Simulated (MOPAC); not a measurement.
**C5H10O2 (isovaleric acid) at PM7**

Wanted: a structure relaxation of C5H10O2 (isovaleric acid). 

The calculation is run with MOPAC 23.2.5.

**The experiment to reproduce.**

From CRC Handbook of Chemistry and Physics, for the gas at 298.15 K: heat of formation -121.9 kcal/mol.

The runs below try to reproduce these values; the comparison stands at the end.

### 1 The molecule

The species is C5H10O2 (17 atoms), typed as a singlet with charge 0. SMILES: `CC(C)CC(=O)O`. The shape was changed from the relaxed one by the stated rule. The run starts from this shape.

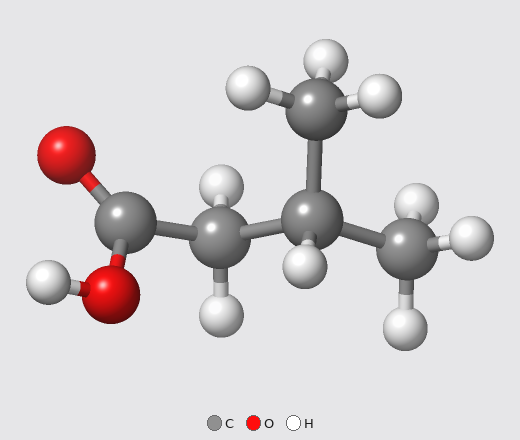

Viewed from a chosen angle; carbon grey, oxygen red, hydrogen white.

### 2 A structure relaxation at PM7

input.mop reads:

```
DISP GNORM=0.01 BONDS MULLIK CHARGE=0 CYCLES=300 PM7 AUX(PRECISION=6) T=10M THREADS=1
job C5H10O2
CC(C)CC(=O)O
C     -0.119759    -1.593960    -1.171856
C      0.266757    -0.481260    -0.213118
C      1.185415     0.539960    -0.904002
C     -0.983702     0.220508     0.346145
C     -0.644597     1.180381     1.417717
O     -0.736489     2.388496     1.339705
O     -0.213696     0.554387     2.541746
H     -0.724719    -2.343950    -0.653191
H      0.761891    -2.100852    -1.535961
H     -0.679916    -1.197521    -2.014671
H      0.816105    -0.927581     0.635335
H      1.450328     1.341826    -0.223285
H      0.655863     0.977290    -1.778479
H      2.105995     0.064013    -1.263758
H     -1.495900     0.752247    -0.459478
H     -1.653181    -0.536668     0.768714
H      0.005555     1.216387     3.225539
```

On the command line:

```
$ mopac input.mop
```

input.out:

```text
MOPAC v23.2.5
PM7 CALCULATION RESULTS

 *  PM7        - The PM7 Hamiltonian to be used
 *
 *
 *
 *                 CHARGE ON SYSTEM = 0
 *
 *
 *
 *  THREADS=1  - MULTI-THREADING NOT USED
 *  CYCLES=    - DO A MAXIMUM OF 300 STEPS
 *  GNORM      - EXIT WHEN GRADIENT NORM DROPS BELOW 0.010
 *  AUX        - OUTPUT AUXILIARY INFORMATION
 *  DISP       - PRINT DISPERSION AND HYDROGEN BOND ENERGIES
 *  BONDS      - FINAL BOND-ORDER MATRIX TO BE PRINTED
 *  MULLIK     - THE MULLIKEN ANALYSIS TO BE PERFORMED
DISP GNORM=0.01 BONDS MULLIK CHARGE=0 CYCLES=300 PM7 AUX(PRECISION=6) T=10M THREADS=1
 job C5H10O2
 CC(C)CC(=O)O
   ATOM   CHEMICAL          X               Y               Z
  NUMBER   SYMBOL      (ANGSTROMS)     (ANGSTROMS)     (ANGSTROMS)

[... 60 lines left out ...]
          FINAL HEAT OF FORMATION =       -117.39994 KCAL/MOL =    -491.20134 KJ/MOL
[... 4 lines left out ...]
          DISPERSION ENERGY       =         -1.22622 KCAL/MOL
[... 2 lines left out ...]
          TOTAL ENERGY            =      -1340.86648 EV
[... 9 lines left out ...]
          MOLECULAR WEIGHT        =        102.1328         POINT GROUP:  C1
[... 49 lines left out ...]
 DIPOLE           X         Y         Z       TOTAL
[... 32 lines left out ...]
            (VALENCIES)   BOND ORDERS

     1  C     (3.929)     2  C 1.002     8  H 0.971    10  H 0.971     9  H 0.969

     2  C     (3.972)     3  C 1.005     1  C 1.002     4  C 0.973    11  H 0.968

     3  C     (3.924)     2  C 1.005    13  H 0.970    14  H 0.970    12  H 0.963

     4  C     (3.937)     2  C 0.973     5  C 0.964    16  H 0.951    15  H 0.948     6  O 0.046     7  O 0.024
                         17  H 0.015

     5  C     (3.744)     6  O 1.779     7  O 0.973     4  C 0.964

     6  O     (2.006)     5  C 1.779     7  O 0.155     4  C 0.046
[... 21 lines of this table left out ...]
    17  H     (0.875)     7  O 0.848     4  C 0.015

           MULLIKEN POPULATION ANALYSIS

        MULLIKEN POPULATIONS AND CHARGES

      NO.  ATOM   POPULATION      CHARGE
        1    C     4.589209     -0.589209
        2    C     4.081661     -0.081661
        3    C     4.599520     -0.599520
[... 13 lines of this table left out ...]
       17    H     0.616920      0.383080

 *                    *
 * JOB ENDED NORMALLY *
 *                    *

 TOTAL JOB TIME:             0.52 SECONDS

 == MOPAC DONE ==
```

Wall time 0.54 s (1 thread of Intel Xeon 6975P-C (Granite Rapids), shared host).

The path in brief:

```tsv
step	energy from the first frame kept (eV)	largest force (eV/Å)
0	0.0000	1.2145
8	-0.0903	0.1271
16	-0.0917	0.0213
24	-0.0920	0.0086
32	-0.0922	0.0096
40	-0.0924	0.0171
48	-0.0929	0.0167
56	-0.0929	0.0939
64	-0.0936	0.0360
72	-0.0944	0.0233
80	-0.0946	0.0613
88	-0.0949	0.1446
96	-0.0948	0.0292
104	-0.0954	0.0456
112	-0.0956	0.0069
120	-0.0959	0.0167
128	-0.0960	0.0081
136	-0.0961	0.0104
144	-0.0958	0.0923
152	-0.0962	0.0059
160	-0.0962	0.0091
168	-0.0962	0.0093
176	-0.0963	0.0112
184	-0.0963	0.0015
186	-0.0963	0.0018
```

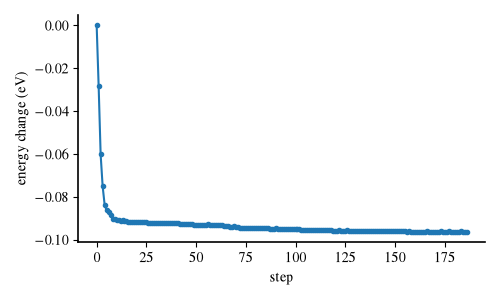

Energy along the run.

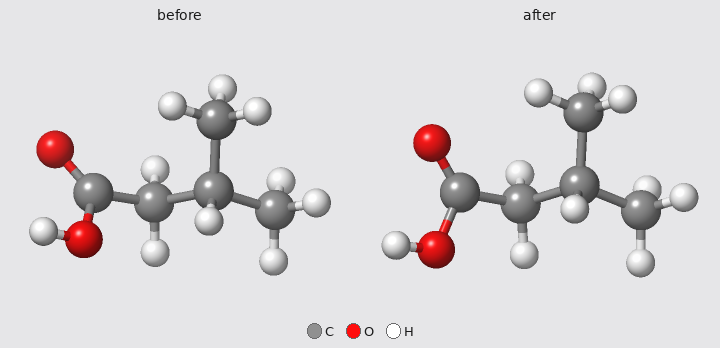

Before and after, at one scale.

After the run. Bond lengths: C1–C2 1.532 Å, C2–C3 1.530 Å, C2–C4 1.544 Å, C4–C5 1.494 Å, C5–O6 1.203 Å, C5–O7 1.361 Å, C1–H8 1.095 Å, C1–H9 1.096 Å, C1–H10 1.095 Å, C2–H11 1.119 Å, C3–H12 1.099 Å, C3–H13 1.095 Å, C3–H14 1.095 Å, C4–H15 1.110 Å, C4–H16 1.112 Å, O7–H17 0.988 Å. Some angles: C1–C2–C3 110.3°, C1–C2–C4 109.3°, C3–C2–C4 110.7°, C2–C4–C5 110.1°, C4–C5–O6 129.5°, C4–C5–O7 110.3°, O6–C5–O7 120.2°, C1–C2–H11 108.7°, C3–C2–H11 109.1°, C4–C2–H11 108.7°.

### 3 Outcome

Level: PM7.

```
               quantity            value
total energy at the end     -49.27593 Eh
          dipole moment           1.97 D
            HOMO energy        -11.05 eV
            LUMO energy          0.93 eV
          HOMO–LUMO gap         11.98 eV
      dispersion energy     -5.13 kJ/mol
      heat of formation  -117.4 kcal/mol
```

In words: At the final geometry: Bond lengths: C1–C2 1.532 Å, C2–C3 1.530 Å, C2–C4 1.544 Å, C4–C5 1.494 Å, C5–O6 1.203 Å, C5–O7 1.361 Å, C1–H8 1.095 Å, C1–H9 1.096 Å, C1–H10 1.095 Å, C2–H11 1.119 Å, C3–H12 1.099 Å, C3–H13 1.095 Å, C3–H14 1.095 Å, C4–H15 1.110 Å, C4–H16 1.112 Å, O7–H17 0.988 Å. Some angles: C1–C2–C3 110.3°, C1–C2–C4 109.3°, C3–C2–C4 110.7°, C2–C4–C5 110.1°, C4–C5–O6 129.5°, C4–C5–O7 110.3°, O6–C5–O7 120.2°, C1–C2–H11 108.7°, C3–C2–H11 109.1°, C4–C2–H11 108.7°. The optimisation took 186 steps and changed the energy by -0.096 eV. The measured heat of formation at 298 K is -121.9 kcal/mol (CRC Handbook of Chemistry and Physics); the method is off by +4.5 kcal/mol.
